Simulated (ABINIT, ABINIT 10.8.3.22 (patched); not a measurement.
**Ba2H3I (P-3m1): RPA correlation energy against the basis**

How does the RPA correlation energy of Ba2H3I (P-3m1) approach its basis limit?

Calculated with ABINIT 10.8.3.22 (patched build); LDA and many-body steps on it, plane waves.

### Step 1. Starting point

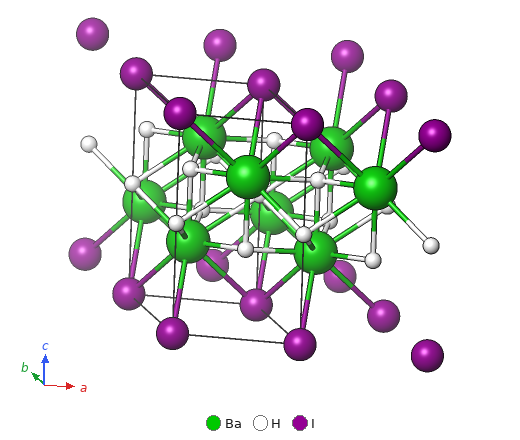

The cell as given, slightly off an axis (barium green, hydrogen white, iodine purple). 2×2×1 cells are drawn. Bonds to atoms that aren't drawn are left out. Some periodic images of atoms are drawn too.

As a file:

```cif
data_structure
_symmetry_space_group_name_H-M 'P-3m1'
_symmetry_Int_Tables_number 164
_cell_length_a 4.5364
_cell_length_b 4.5364
_cell_length_c 8.1196
_cell_angle_alpha 90.000
_cell_angle_beta 90.000
_cell_angle_gamma 120.000
_cell_volume 144.71
loop_
_atom_site_label
_atom_site_type_symbol
_atom_site_symmetry_multiplicity
_atom_site_Wyckoff_symbol
_atom_site_fract_x
_atom_site_fract_y
_atom_site_fract_z
_atom_site_occupancy
Ba1 Ba 2 d 0.66667 0.33333 0.68472 1
H1 H 2 d 0.66667 0.33333 0.35610 1
H2 H 1 b 0.00000 0.00000 0.50000 1
I1 I 1 a 0.00000 0.00000 0.00000 1
```

The cell and positions are those that the Materials Project relaxed with its own functionals (PBE, PBE+U or r2SCAN), kept fixed. Spin-orbit coupling is left out unless a step names it.

### Step 2. Empty states on the mesh, 3×3×1 mesh, 490 bands

This step: ABINIT 10.8.3.22 (patched build); DFT, LDA, plane waves, norm-conserving pseudopotentials.

The sums over transitions need many empty states on a uniform mesh; this step solves for them.

run.abi reads:

```
acell 3*1.0 Angstrom
rprim 
  4.536403231722 0.000000000020 0.000000000000
  -2.268201615878 3.928640440471 0.000000000000
  0.000000000000 0.000000000000 8.119554120000
ntypat 3
znucl 56 1 53
natom 6
typat 1 1 2 2 2 3
xred 
  0.666666666667 0.333333333333 0.684719380000
  0.333333333333 0.666666666667 0.315280620000
  0.666666666667 0.333333333333 0.356100520000
  0.333333333333 0.666666666667 0.643899480000
  0.000000000000 0.000000000000 0.500000000000
  0.000000000000 0.000000000000 0.000000000000
pp_dirpath "pseudos"
pseudos "Ba.upf, H.upf, I.upf"
ecut 31
ngkpt 3 3 1
nshiftk 1
shiftk 0 0 0
kptopt 1
chksymbreak 0
iscf -2
irdden 1
istwfk *1
nband 490
nbdbuf 44
tolwfr 1e-09
nstep 60
prtvol 0
indata_prefix "in"
outdata_prefix "out"
tmpdata_prefix "tmp"
```

Launch:

```console
$ abinit run.abi > log
```

Numbers of over 12 decimals in the logs are rounded to 6 here.

The log of the run:

```text
.Version 10.8.3.22 of ABINIT. v10.8.2 released Aug 2026.

 Symmetries : space group P-3 m 1 (#164); Bravais hP (primitive hexag.)
[... echo of the input left out ...]
== DATASET  1 ==================================================================
-   mpi_nproc: 1, omp_nthreads: -1 (-1 if OMP is not activated)

--- !DatasetInfo
iteration_state: {dtset: 1, }
dimensions: {natom: 6, nkpt: 3, mband: 490, nsppol: 1, nspinor: 1, nspden: 1, mpw: 8061, }
cutoff_energies: {ecut:  31.0, pawecutdg:  -1.0, }
electrons: {nelect:   3.00000000E+01, charge:   0.00000000E+00, occopt:   1.00000000E+00, tsmear:   1.00000000E-02, }

 Real(R)+Recip(G) space primitive vectors, cartesian coordinates (Bohr,Bohr^-1):
 R(1)=  8.5725597  0.0000000  0.0000000  G(1)=  0.1166513  0.0673486  0.0000000
 R(2)= -4.2862799  7.4240545  0.0000000  G(2)=  0.0000000  0.1346973  0.0000000
 R(3)=  0.0000000  0.0000000 15.3437336  G(3)=  0.0000000  0.0000000  0.0651732
 Unit cell volume ucvol=  9.7652354E+02 bohr^3
 Angles (23,13,12)=  9.00000000E+01  9.00000000E+01  1.20000000E+02 degrees

 getcut: wavevector=  0.0000  0.0000  0.0000  ngfft=  45  45  80
         ecut(hartree)=     31.000   => boxcut(ratio)=   2.04784

--- Pseudopotential description ------------------------------------------------
- Ba Generated using ONCVPSP code by D. R. Hamann
- 56.00000  10.00000  180309                  znucl, zion, pspdat
12 -1012 2 -1 1912                            pspcod,pspxc,lmax,lloc,mmax
     nproj     2     2     2
  pspatm : epsatm=   25.95172157
         --- l  ekb(1:nproj) -->
             0    6.668455    0.685657
             1    5.046948    0.410312
             2    2.551809    0.419281
 pspatm: atomic psp has been read  and splines computed

- H Generated using ONCVPSP code by D. R. Hamann
-  1.00000   1.00000  180309                  znucl, zion, pspdat
12 -1012 1 -1 1180                            pspcod,pspxc,lmax,lloc,mmax
     nproj     2     1     0
  pspatm : epsatm=    0.35439867
         --- l  ekb(1:nproj) -->
[...]
1   -0.275071
 pspatm: atomic psp has been read  and splines computed

- I Generated using ONCVPSP code by D. R. Hamann
- 53.00000   7.00000  180309                  znucl, zion, pspdat
12 -1012 2 -1 1182                            pspcod,pspxc,lmax,lloc,mmax
     nproj     2     2     2
  pspatm : epsatm=   17.18700033
         --- l  ekb(1:nproj) -->
[...]
pspatm: atomic psp has been read  and splines computed

--------------------------------------------------------------------------------

================================================================================
 prteigrs : about to open file out_EIG
 Non-SCF case, kpt    1 (  0.00000  0.00000  0.00000), residuals and eigenvalues=
  5.93E-11  7.19E-11  7.00E-10  3.82E-11  1.07E-10  4.86E-10  4.85E-10  1.26E-10
  6.20E-10  8.16E-11  9.10E-10  1.99E-10  4.29E-10  7.02E-10  7.40E-10  1.27E-10
  1.34E-10  9.52E-10  1.08E-10  3.55E-10  1.71E-10  4.03E-10  6.29E-10  8.17E-10
[...]
7.18E-04  4.62E-04
 -8.6664E-01 -8.6348E-01 -3.5862E-01 -3.1490E-01 -3.1484E-01 -3.1484E-01
 -3.1385E-01 -3.1023E-01 -3.1023E-01  4.1066E-03  9.2767E-03  5.6982E-02
  5.6982E-02  6.2810E-02  1.4282E-01  2.3366E-01  2.3654E-01  2.3654E-01
[...]
4.4224E+00  4.4225E+00  4.4230E+00  4.4332E+00  4.4332E+00  4.4441E+00
  4.4441E+00  4.4516E+00  4.4659E+00  4.4685E+00  4.4719E+00  4.4848E+00
  4.4915E+00  4.4948E+00  4.4974E+00  4.5002E+00
 prteigrs : prtvol=0 or 1, do not print more k-points.

--- !ResultsGS
iteration_state: {dtset: 1, }
comment   : Summary of ground state results
lattice_vectors:
- [  8.5725597,   0.0000000,   0.0000000, ]
- [ -4.2862799,   7.4240545,   0.0000000, ]
- [  0.0000000,   0.0000000,  15.3437336, ]
lattice_lengths: [   8.57256,    8.57256,   15.34373, ]
lattice_angles: [ 90.000,  90.000, 120.000, ] # degrees, (23, 13, 12)
lattice_volume:   9.7652354E+02
convergence: {deltae:  0.000E+00, res2:  0.000E+00, residm:  9.871E-10, diffor:  0.000E+00, }
etotal    :  -7.12747994E+01
entropy   :   0.00000000E+00
fermie    :   1.44718785E-01
cartesian_stress_tensor: null
pressure_GPa: null
xred      :
- [  6.6667E-01,   3.3333E-01,   6.8472E-01, Ba]
- [  3.3333E-01,   6.6667E-01,   3.1528E-01, Ba]
- [  6.6667E-01,   3.3333E-01,   3.5610E-01,  H]
- [  3.3333E-01,   6.6667E-01,   6.4390E-01,  H]
- [  0.0000E+00,   0.0000E+00,   5.0000E-01,  H]
- [  0.0000E+00,   0.0000E+00,   0.0000E+00,  I]
cartesian_forces: null
force_length_stats: {min: null, max: null, mean: null, }

 Integrated electronic density in atomic spheres:
 ------------------------------------------------
 Atom  Sphere_radius  Integrated_density
[...]
================================================================================

 ----iterations are completed or convergence reached----

 Mean square residual over all n,k,spin=   38.815E-11; max=  98.706E-11
 reduced coordinates (array xred) for    6 atoms
[...]
0.000000000000      0.000000000000      0.500000000000
       0.000000000000      0.000000000000      0.000000000000

 cartesian coordinates (angstrom) at end:
    1      2.268202     1.309547     5.559616
    2     -1.133e-11     2.619094     2.559938
    3      2.268202     1.309547     2.891377
    4     -1.133e-11     2.619094     5.228177
    5      0.000000     0.000000     4.059777
    6      0.000000     0.000000     0.000000
 length scales=  1.889726125908  1.889726125908  1.889726125908 bohr
              =  1.000000000000  1.000000000000  1.000000000000 angstroms
 prteigrs : about to open file out_EIG
 Eigenvalues (hartree) for nkpt=   3  k points:
 kpt#   1, nband=490, wtk=  0.11111, kpt=  0.0000  0.0000  0.0000 (reduced coord)
[...]
4.40536    4.41230    4.42245    4.42245    4.42298    4.43319    4.43320    4.44412
   4.44412    4.45162    4.46587    4.46854    4.47191    4.48485    4.49147    4.49479
   4.49735    4.50024
 prteigrs : prtvol=0 or 1, do not print more k-points.

== END DATASET(S) ==============================================================
================================================================================

 -outvars: echo values of variables after computation  --------
            nband         490
             nkpt           3
          spgroup         164
 [... the other variables as echoed above ...]

 Calculation completed.
```

Run time: 12 min. Hardware: 1 MPI rank of Arm Neoverse V2, shared host; peak memory 0.31 GiB.

This step gave:

* gap: 2.309 eV
* k of the valence top: 0, 0, 0
* k of the conduction bottom: 0.3333, 0.3333, 0
* least direct gap: 2.472 eV
* k points computed: 3
* lowest point of the top converged band, above the valence top: 111.1014 eV

On this mesh the gap is 2.309 eV.

The density comes from a self-consistent run that is not shown.

### Step 3. RPA energy: 3×3×1 mesh, 85 bands, screening to 43.5 eV

The RPA dielectric matrix is built and inverted for each q.

This step: RPA screening on LDA, plane waves, norm-conserving pseudopotentials.

Changes to run.abi since step 2:

```diff
@@ -24,10 +24,15 @@
 chksymbreak 0
-iscf -2
-irdden 1
 istwfk *1
-nband 490
-nbdbuf 44
-tolwfr 1e-09
-nstep 60
-prtvol 0
+occopt 1
+irdwfk 1
+optdriver 3
+nband 85
+ecuteps 1.6
+inclvkb 2
+awtr 1
+symchi 1
+gwcalctyp 1
+nfreqre 0
+nfreqim 8
+gwrpacorr 1
 indata_prefix "in"
```

Launch:

```console
$ abinit run.abi > log
```

The log of the run:

```text
.Version 10.8.3.22 of ABINIT. v10.8.2 released Aug 2026.

 Symmetries : space group P-3 m 1 (#164); Bravais hP (primitive hexag.)
[... echo of the input left out ...]
== DATASET  1 ==================================================================
-   mpi_nproc: 1, omp_nthreads: -1 (-1 if OMP is not activated)

--- !DatasetInfo
iteration_state: {dtset: 1, }
dimensions: {natom: 6, nkpt: 3, mband: 85, nsppol: 1, nspinor: 1, nspden: 1, mpw: 8061, }
cutoff_energies: {ecut:  31.0, pawecutdg:  -1.0, }
electrons: {nelect:   3.00000000E+01, charge:   0.00000000E+00, occopt:   1.00000000E+00, tsmear:   1.00000000E-02, }

 SCREENING: Calculation of the susceptibility and dielectric matrices

 Based on a program developped by R.W. Godby, V. Olevano, G. Onida, and L. Reining.
 Incorporated in ABINIT by V. Olevano, G.-M. Rignanese, and M. Torrent.
.Using double precision arithmetic ; gwpc =  8

[... cell and pseudopotentials left out ...]
--------------------------------------------------------------------------------

 ==== K-mesh for the wavefunctions ====
 Number of points in the irreducible wedge :     3
[... list of points left out ...]
 Together with 12 symmetry operations and time-reversal symmetry
 yields     9 points in the full Brillouin Zone.

 ==== Q-mesh for the screening function ====
 Number of points in the irreducible wedge :     3
[... list of points left out ...]
 Together with 12 symmetry operations and time-reversal symmetry
 yields     9 points in the full Brillouin Zone.

 setmesh: FFT mesh size selected  =    24x   24x   48
          total number of points  =        27648

 vcoul_init : cutoff-mode = AUXILIARY_FUNCTION
 q-points for optical limit:   1
     1)      0.000010    0.000020    0.000030

- screening: taking advantage of time-reversal symmetry
- Maximum band index for partially occupied states nbvw = 15
- Remaining bands to be divided among processors   nbcw = 70
- Number of bands treated by each node ~70

 Number of electrons calculated from density =   30.0000; Expected =   30.0000
 average of density, n =  0.030721
 r_s =    1.9807
 omega_plasma =   16.9073 [eV]

 calculating chi0 at frequencies [eV] :
  1    0.000000E+00    0.000000E+00
  2    0.000000E+00    1.343289E+03
  3    0.000000E+00    2.404413E+02
[...]
8    0.000000E+00    3.079585E+00
  9    0.000000E+00    5.512287E-01

--------------------------------------------------------------------------------
  q-point number  1        q = ( 0.000000, 0.000000, 0.000000) [r.l.u.]
--------------------------------------------------------------------------------
[... chi0 elements left out ...]
  [... further frequencies ...]

 For q-point:  0.000010 0.000020 0.000030
  dielectric constant =   4.9564
  dielectric constant without local fields =   5.6598

  Average fulfillment of the sum rule on Im[epsilon] for q-point    1 :     81.18  [%]
[... wings left out ...]
  q-point number  2        q = ( 0.333333, 0.000000, 0.000000) [r.l.u.]
--------------------------------------------------------------------------------
[... chi0 elements left out ...]
  [... further frequencies ...]

  Average fulfillment of the sum rule on Im[epsilon] for q-point    2 :     86.93  [%]

 [... 1 further q-points ...]
```

The job ended after 20 s (1 MPI rank; peak memory 0.26 GiB).

Numbers from this step:

```
ε∞ with local fields, on this mesh, along the program's q direction : 4.956
the same without local fields                                       : 5.660
plasma frequency                                                    : 16.91 eV
plane waves in the screening matrix                                 : 99
RPA correlation energy                                              : -18.76 eV
```

Local fields lower ε∞ by 12 %. On a Γ-centred mesh this coarse the value itself is usually too large, while a short band sum pulls it down.

### Step 4. RPA energy: 3×3×1 mesh, 167 bands, screening to 70.7 eV

Changes to run.abi since step 3:

```diff
@@ -28,4 +28,4 @@
 optdriver 3
-nband 85
-ecuteps 1.6
+nband 167
+ecuteps 2.6
 inclvkb 2
```

Launch:

```console
$ abinit run.abi > log
```

The log of the run:

```text
.Version 10.8.3.22 of ABINIT. v10.8.2 released Aug 2026.

 Symmetries : space group P-3 m 1 (#164); Bravais hP (primitive hexag.)
[... echo of the input left out ...]
== DATASET  1 ==================================================================
-   mpi_nproc: 1, omp_nthreads: -1 (-1 if OMP is not activated)

--- !DatasetInfo
iteration_state: {dtset: 1, }
dimensions: {natom: 6, nkpt: 3, mband: 167, nsppol: 1, nspinor: 1, nspden: 1, mpw: 8061, }
cutoff_energies: {ecut:  31.0, pawecutdg:  -1.0, }
electrons: {nelect:   3.00000000E+01, charge:   0.00000000E+00, occopt:   1.00000000E+00, tsmear:   1.00000000E-02, }

 SCREENING: Calculation of the susceptibility and dielectric matrices

 Based on a program developped by R.W. Godby, V. Olevano, G. Onida, and L. Reining.
 Incorporated in ABINIT by V. Olevano, G.-M. Rignanese, and M. Torrent.
.Using double precision arithmetic ; gwpc =  8

[... cell and pseudopotentials left out ...]
--------------------------------------------------------------------------------

 ==== K-mesh for the wavefunctions ====
 Number of points in the irreducible wedge :     3
[...]
- Number of bands treated by each node ~152

 Number of electrons calculated from density =   30.0000; Expected =   30.0000
 average of density, n =  0.030721
 r_s =    1.9807
 omega_plasma =   16.9073 [eV]

 calculating chi0 at frequencies [eV] :
  1    0.000000E+00    0.000000E+00
  2    0.000000E+00    1.343289E+03
  3    0.000000E+00    2.404413E+02
[...]
8    0.000000E+00    3.079585E+00
  9    0.000000E+00    5.512287E-01

--------------------------------------------------------------------------------
  q-point number  1        q = ( 0.000000, 0.000000, 0.000000) [r.l.u.]
--------------------------------------------------------------------------------
[... chi0 elements left out ...]
  [... further frequencies ...]

 For q-point:  0.000010 0.000020 0.000030
  dielectric constant =   4.9608
  dielectric constant without local fields =   5.6641

  Average fulfillment of the sum rule on Im[epsilon] for q-point    1 :     93.40  [%]
[... wings left out ...]
  q-point number  2        q = ( 0.333333, 0.000000, 0.000000) [r.l.u.]
--------------------------------------------------------------------------------
[... chi0 elements left out ...]
  [... further frequencies ...]

  Average fulfillment of the sum rule on Im[epsilon] for q-point    2 :     96.55  [%]

 [... 1 further q-points ...]
```

Run time: 50 s. Hardware: 1 MPI rank; peak memory 0.4 GiB.

Numbers from this step:

| Item | Value |
| --- | --- |
| ε∞ with local fields, on this mesh, along the program's q direction | 4.961 |
| the same without local fields | 5.664 |
| plasma frequency | 16.91 eV |
| plane waves in the screening matrix | 209 |
| RPA correlation energy | -26.61 eV |

[end of part 1 of 2]

[Paths, hosts, dates, memory and timing lines, banners, echoed tables and standing remarks are left out of the program output.]

[Logs are printed without paths, hosts, clocks, repeated set-up lines and the standing remarks that a program may print on its own settings, such as how far it seeks lower states.]

[Runs of the session that timed out or met a known fault of the program may be left out.]

[Hosts, paths, dates, database ids (printed as entryN), source tags and the programs' standing remarks are cut or masked in the printed files.]

[G0W0 gaps are taken among the corrected bands and points alone; a level outside them can change the order at an edge.]

[Where the unnamed code stands beside ABINIT at settings called matched, ABINIT's density can come from a denser mesh and the files from another edition; pairs whose starting gaps differed by over 0.03 eV were left out, so agreement reads better than it is.]
